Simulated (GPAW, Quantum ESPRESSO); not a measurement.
Two runs for the O K edge of atom 2 in HfO2 (Fm-3m). Run A: Quantum ESPRESSO XSpectra, PBE, full core hole (charged cell), 18-atom cell with 6.3 Å between holes, 4×5×5 k points, dipole transitions, Lorentzian half width 0.4 eV, without spin-orbit coupling. Run B differs in one choice.

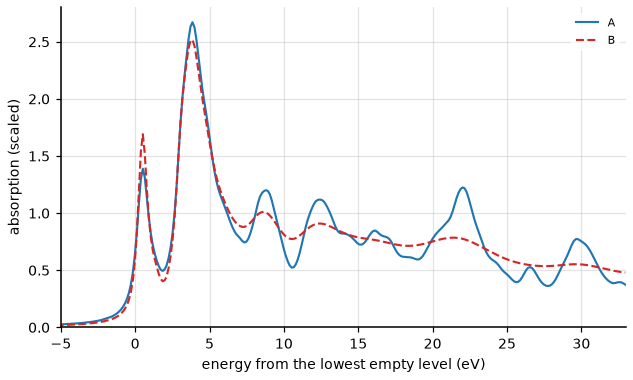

Energy from the lowest empty level; intensity scaled to a mean of 1 over the first 20 eV.

**Question.** What was changed?
a) the k mesh of the field
b) the k mesh of the spectrum
c) the radius of the reconstruction
d) the broadening

(d): run B changes the broadening from Lorentzian half width 0.4 eV to Lorentzian half width 0.3 eV up to 4 eV, rising linearly to 2.5 eV at 25 eV. The scaled spectrum changes by 13 % r.m.s. The highest intensity below 16 eV goes from 3.9 eV (2.67) to 3.9 eV (2.52). Other settings could leave a like mark; this is the one that was changed.

Wall times in the study that this comes from, which may hold more runs than are used here (PBE, HfO2, cutoff 50 Ry), on shared hosts:

| program | run | atoms | k-mesh | core hole | hardware | wall time |
| --- | --- | --- | --- | --- | --- | --- |
| Quantum ESPRESSO's pw.x | SCF | 3 | 9×9×9 | – | 4 MPI ranks of Arm Neoverse V2 | 6.2 s |
| Quantum ESPRESSO's pw.x | SCF | 18 | 3×4×4 | FCH | 4 MPI ranks of Arm Neoverse V2 | 2.3 min |
| Quantum ESPRESSO's xspectra.x | absorption spectrum | 18 | 4×5×5 | FCH | 4 MPI ranks of Arm Neoverse V2 | 5.4 min |
| Quantum ESPRESSO's xspectra.x | a stored spectrum broadened anew | 18 | 4×5×5 | FCH | 1 thread of Arm Neoverse V2 | 3.6 s |

Each time is that of one step. Some steps read the files of earlier runs, which need not all be listed here.

[Hosts, paths, dates, database ids (printed as entryN), source tags and the programs' standing remarks are cut or masked in the printed files.]

[Lists of maxima count a maximum above −3 eV only where it reaches 4 % of the highest in the window and stands out from its surroundings by 2 % of it (1.5 % where it reaches 55 %); shoulders and weaker maxima are passed over, and of the rest the first, up to two pre-edge ones and the few strongest are named.]

[This study's Quantum ESPRESSO runs used version 7.5.]
